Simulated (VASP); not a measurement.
# FeGe with PBE + U: from relaxation to properties

What structure and properties does PBE + U give FeGe, and how near are they to the measured ones? The steps: full relaxation (PBE + U), second relaxation and single point with fields (PBE + U). The start is a cell from a database of measured crystal structures.

Method: PBE, DFT+U (Fe d 5 eV), spin-polarised from a ferromagnetic start; plane waves and PAW (Fe, Ge_d), in VASP 6.6.1.

**Measured values to reproduce.**

For FeGe, cubic B20 (bulk, quoted from earlier work, 290 K), “Chiral magnetic excitations in FeGe films” (2016, arxiv:1608.03582) quotes earlier work: lattice constant a (bulk cubic lattice constant) 4.701 Å [Literature value cited for bulk FeGe].

The database entry behind the starting cell differs from later determinations by our own check (about 0.2 % short), so it need not match the best structure at ambient conditions.

**1. Starting point**

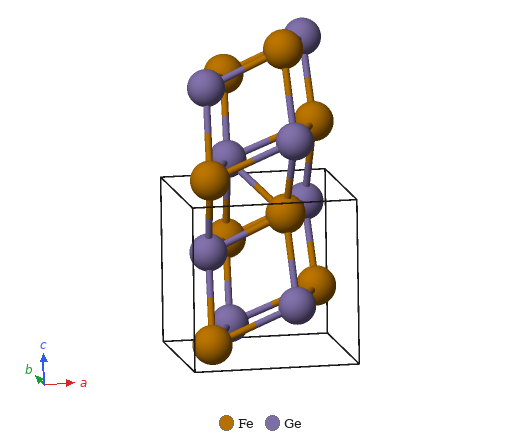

The cell as given, slightly off an axis (iron orange, germanium purple). 1×1×2 cells are drawn.

Coordinates:

```xyz
8
Lattice="4.6890 0.0000 0.0000 0.0000 4.6890 0.0000 0.0000 0.0000 4.6890" Properties=species:S:1:pos:R:3 pbc="T T T"
Fe    0.6330    0.6330    0.6330
Fe    1.7115    4.0560    2.9775
Fe    2.9775    1.7115    4.0560
Fe    4.0560    2.9775    1.7115
Ge    3.9481    3.9481    3.9481
Ge    3.0854    0.7409    1.6036
Ge    1.6036    3.0854    0.7409
Ge    0.7409    1.6036    3.0854
```

**2. Full relaxation (PBE + U)**

Properties are meant for the cell that this level of theory prefers, so cell and atoms are relaxed first (ISIF = 3) until forces and stress are small; EDIFFG sets the threshold. PBE, the usual starting point, adds the gradient of the density. A Hubbard U penalises fractional filling of the localised shell, which semilocal functionals favour.

INCAR

```
SYSTEM = FeGe
PREC = Accurate
ENCUT = 410
EDIFF = 1E-06
NELM = 100
ISMEAR = 0
SIGMA = 0.05
LREAL = .FALSE.
ALGO = Normal
GGA = PE
NBANDS = 65
ISPIN = 2
MAGMOM = 3 3 3 3 0 0 0 0
LDAU = .TRUE.
LDAUTYPE = 2
LDAUL = 2 -1
LDAUU = 5 0
LDAUJ = 0 0
LDAUPRINT = 1
LASPH = .TRUE.
LMAXMIX = 4
LORBIT = 11
LWAVE = .FALSE.
LCHARG = .FALSE.
KPAR = 4
IBRION = 2
NSW = 60
ISIF = 3
EDIFFG = -0.01
```

POSCAR

```
FeGe
1.0
    4.6890000000      0.0000000000      0.0000000000
    0.0000000000      4.6890000000      0.0000000000
    0.0000000000      0.0000000000      4.6890000000
Fe Ge
4 4
Direct
    0.1350000000      0.1350000000      0.1350000000
    0.3650000000      0.8650000000      0.6350000000
    0.6350000000      0.3650000000      0.8650000000
    0.8650000000      0.6350000000      0.3650000000
    0.8420000000      0.8420000000      0.8420000000
    0.6580000000      0.1580000000      0.3420000000
    0.3420000000      0.6580000000      0.1580000000
    0.1580000000      0.3420000000      0.6580000000
```

KPOINTS

```
Automatic mesh
0
Gamma
5 5 5
0 0 0
```

Potentials, in the order of the species: Fe and Ge_d (PBE family, release 64).

Command:

```sh
$ mpirun -np 4 vasp_std
```

What it wrote:

```text
[banner, memory and clock lines left out]
running    4 mpi-ranks, on    1 nodes
 distrk:  each k-point on    1 cores,    4 groups
 distr:  one band on    1 cores,    1 groups

 POSCAR found type information on POSCAR FeGe
 POSCAR found :  2 types and       8 ions
 LDA part: xc-table for (Slater+PW92), standard interpolation
 POSCAR, INCAR and KPOINTS ok, starting setup
 FFT: planning ... GRIDC
 FFT: planning ... GRID_SOFT
 FFT: planning ... GRID
 WAVECAR not read
 entering main loop
       N       E                     dE             d eps       ncg     rms          rms(c)
DAV:   1     0.906512814569E+03    0.90651E+03   -0.29556E+04  3549   0.317E+03
DAV:   2     0.151705690409E+03   -0.75481E+03   -0.69656E+03  2860   0.762E+02
DAV:   3    -0.246016153575E+02   -0.17631E+03   -0.16529E+03  2908   0.217E+02
DAV:   4    -0.379288810932E+02   -0.13327E+02   -0.13153E+02  3211   0.711E+01
DAV:   5    -0.381971577067E+02   -0.26828E+00   -0.26799E+00  3194   0.117E+01    0.282E+01
DAV:   6    -0.378821154012E+02    0.31504E+00   -0.38213E+01  3510   0.647E+01    0.255E+01
DAV:   7    -0.344967585111E+02    0.33854E+01   -0.12238E+01  3139   0.406E+01    0.110E+01
DAV:   8    -0.347846389224E+02   -0.28788E+00   -0.12447E+00  3582   0.570E+00    0.455E+00
DAV:   9    -0.349971477127E+02   -0.21251E+00   -0.40702E-01  4042   0.399E+00    0.165E+00
DAV:  10    -0.351539255680E+02   -0.15678E+00   -0.17845E-01  3521   0.279E+00    0.101E+00
DAV:  11    -0.352244439644E+02   -0.70518E-01   -0.97816E-02  3725   0.173E+00    0.652E-01
DAV:  12    -0.352433045730E+02   -0.18861E-01   -0.26902E-02  3345   0.736E-01    0.354E-01
DAV:  13    -0.352517729598E+02   -0.84684E-02   -0.11410E-02  3820   0.639E-01    0.166E-01
DAV:  14    -0.352525462857E+02   -0.77333E-03   -0.58774E-03  3054   0.469E-01    0.967E-02
DAV:  15    -0.352526470822E+02   -0.10080E-03   -0.11123E-04  2839   0.711E-02    0.531E-02
DAV:  16    -0.352526940316E+02   -0.46949E-04   -0.53998E-05  3581   0.456E-02    0.187E-02
DAV:  17    -0.352527132060E+02   -0.19174E-04   -0.31379E-05  3262   0.315E-02    0.940E-03
DAV:  18    -0.352527184847E+02   -0.52787E-05   -0.11373E-05  2454   0.187E-02    0.696E-03
DAV:  19    -0.352527222487E+02   -0.37641E-05   -0.31067E-06  2185   0.114E-02    0.340E-03
DAV:  20    -0.352527234289E+02   -0.11802E-05   -0.22947E-06  2026   0.691E-03    0.255E-03
DAV:  21    -0.352527235620E+02   -0.13309E-06   -0.62487E-07  1730   0.373E-03
   1 F= -.35252724E+02 E0= -.35250982E+02  d E =-.352527E+02  mag=     9.5461
 curvature:   0.00 expect dE= 0.000E+00 dE for cont linesearch  0.000E+00
 trial: gam= 0.00000 g(F)=  0.432E-01 g(S)=  0.204E+01 ort = 0.000E+00 (trialstep = 0.100E+01)
 search vector abs. value=  0.208E+01
 bond charge predicted
       N       E                     dE             d eps       ncg     rms          rms(c)
DAV:   1    -0.657546609926E+02   -0.30502E+02   -0.52313E+02  3170   0.298E+02    0.414E+01
DAV:   2    -0.490115711684E+02    0.16743E+02   -0.98530E+01  3352   0.110E+02    0.325E+01
DAV:   3    -0.388805611560E+02    0.10131E+02   -0.26864E+01  3155   0.576E+01    0.165E+01
DAV:   4    -0.364423366355E+02    0.24382E+01   -0.65736E+00  3630   0.190E+01    0.574E+00
DAV:   5    -0.360534446603E+02    0.38889E+00   -0.93541E-01  3968   0.498E+00    0.327E+00
DAV:   6    -0.359996677683E+02    0.53777E-01   -0.23434E-01  3551   0.402E+00    0.188E+00
DAV:   7    -0.360257474702E+02   -0.26080E-01   -0.11231E-01  4059   0.202E+00    0.127E+00
DAV:   8    -0.360429317683E+02   -0.17184E-01   -0.38497E-02  3588   0.114E+00    0.690E-01
DAV:   9    -0.360681511673E+02   -0.25219E-01   -0.79552E-02  3968   0.160E+00    0.487E-01
DAV:  10    -0.360775332563E+02   -0.93821E-02   -0.20470E-02  3509   0.869E-01    0.362E-01
DAV:  11    -0.360862619771E+02   -0.87287E-02   -0.23469E-02  4147   0.737E-01    0.242E-01
DAV:  12    -0.360935959173E+02   -0.73339E-02   -0.42404E-02  4014   0.863E-01    0.140E-01
DAV:  13    -0.360958590895E+02   -0.22632E-02   -0.92246E-03  3162   0.367E-01    0.699E-02
DAV:  14    -0.360963419744E+02   -0.48288E-03   -0.14430E-03  3204   0.165E-01    0.433E-02
DAV:  15    -0.360965249071E+02   -0.18293E-03   -0.71829E-04  3947   0.112E-01    0.300E-02
DAV:  16    -0.360966099438E+02   -0.85037E-04   -0.34153E-04  3377   0.622E-02    0.190E-02
DAV:  17    -0.360966309797E+02   -0.21036E-04   -0.17878E-04  3592   0.517E-02    0.849E-03
DAV:  18    -0.360966392626E+02   -0.82829E-05   -0.30519E-05  2669   0.299E-02    0.425E-03
DAV:  19    -0.360966398193E+02   -0.55672E-06   -0.19243E-06  1779   0.717E-03
   2 F= -.36096640E+02 E0= -.36093109E+02  d E =-.843916E+00  mag=    11.6602
[... from here on, the cycles between the ionic steps are left out ...]
   3 F= -.36095463E+02 E0= -.36091565E+02  d E =-.842740E+00  mag=    11.8572
   4 F= -.36097842E+02 E0= -.36094357E+02  d E =-.845119E+00  mag=    11.7310
   5 F= -.36097715E+02 E0= -.36094202E+02  d E =-.844992E+00  mag=    11.7003
   6 F= -.36105328E+02 E0= -.36101865E+02  d E =-.761257E-02  mag=    11.7001
   7 F= -.36113456E+02 E0= -.36109855E+02  d E =-.157403E-01  mag=    11.7024
   8 F= -.36114400E+02 E0= -.36110638E+02  d E =-.166843E-01  mag=    11.7099
   9 F= -.36115388E+02 E0= -.36111095E+02  d E =-.988694E-03  mag=    11.7942
  10 F= -.36116237E+02 E0= -.36111681E+02  d E =-.183766E-02  mag=    11.9388
  11 F= -.36116464E+02 E0= -.36111600E+02  d E =-.206469E-02  mag=    12.1710
  12 F= -.36116756E+02 E0= -.36112231E+02  d E =-.235629E-02  mag=    12.0580
  13 F= -.36116717E+02 E0= -.36112065E+02  d E =-.231723E-02  mag=    12.1169
  14 F= -.36116798E+02 E0= -.36112218E+02  d E =-.239847E-02  mag=    12.0896
  15 F= -.36116795E+02 E0= -.36112201E+02  d E =-.239499E-02  mag=    12.0990
  16 F= -.36116731E+02 E0= -.36112117E+02  d E =-.233154E-02  mag=    12.1071
  17 F= -.36116981E+02 E0= -.36112475E+02  d E =-.249287E-03  mag=    12.0481
  18 F= -.36117029E+02 E0= -.36112517E+02  d E =-.298205E-03  mag=    12.0666
  19 F= -.36117013E+02 E0= -.36112485E+02  d E =-.281532E-03  mag=    12.0751
  20 F= -.36117029E+02 E0= -.36112499E+02  d E =-.297361E-03  mag=    12.0719
  21 F= -.36117028E+02 E0= -.36112498E+02  d E =-.296652E-03  mag=    12.0725
 curvature:  -0.32 expect dE=-0.188E-04 dE for cont linesearch -0.334E-05
 ZBRENT: accuracy reached
 trial: gam=-0.01412 g(F)=  0.541E-04 g(S)=  0.401E-05 ort = 0.637E-04 (trialstep = 0.235E+01)
 search vector abs. value=  0.564E-04
 bond charge predicted
       N       E                     dE             d eps       ncg     rms          rms(c)
DAV:   1    -0.361173394692E+02   -0.31094E-03   -0.64845E-02  3546   0.131E+00    0.185E-01
DAV:   2    -0.361172626421E+02    0.76827E-04   -0.24373E-03  3303   0.505E-01    0.141E-01
DAV:   3    -0.361172076098E+02    0.55032E-04   -0.31583E-04  3349   0.211E-01    0.611E-02
DAV:   4    -0.361171838644E+02    0.23745E-04   -0.94016E-05  4023   0.581E-02    0.313E-02
DAV:   5    -0.361171732052E+02    0.10659E-04   -0.22526E-05  3232   0.363E-02    0.123E-02
DAV:   6    -0.361171731827E+02    0.22448E-07   -0.48588E-06  2543   0.174E-02
  22 F= -.36117173E+02 E0= -.36112647E+02  d E =-.145302E-03  mag=    12.0850
 trial-energy change:   -0.000145  1 .order   -0.000073   -0.000135   -0.000012
 step:   2.4009(harm=  2.5809)  dis= 0.00094  next Energy=   -36.117173 (dE=-0.145E-03)
 reached required accuracy - stopping structural energy minimisation
```

Wall time 5.9 min (4 MPI ranks of Intel Xeon Platinum 8488C (Sapphire Rapids), shared host); peak memory 1 GiB.

The logs omit lines about the potential files and the build; timing stands in the text.

(Part 1 of 5 ends here.)

[Lines on the potential files, build, host, timing and source positions are cut from VASP's logs without a mark.]

[Logs are printed without paths, hosts, clocks, repeated set-up lines and the standing remarks that a program may print on its own settings, such as how far it seeks lower states.]

[Hosts, paths, dates, database ids (printed as entryN), source tags and the programs' standing remarks are cut or masked in the printed files.]

[A measured line is paired with the nearest computed mode of its activity, which favours agreement.]

[In band tables of VASP the shares of atoms and orbitals are scaled to a sum of 1 inside the atoms' spheres.]
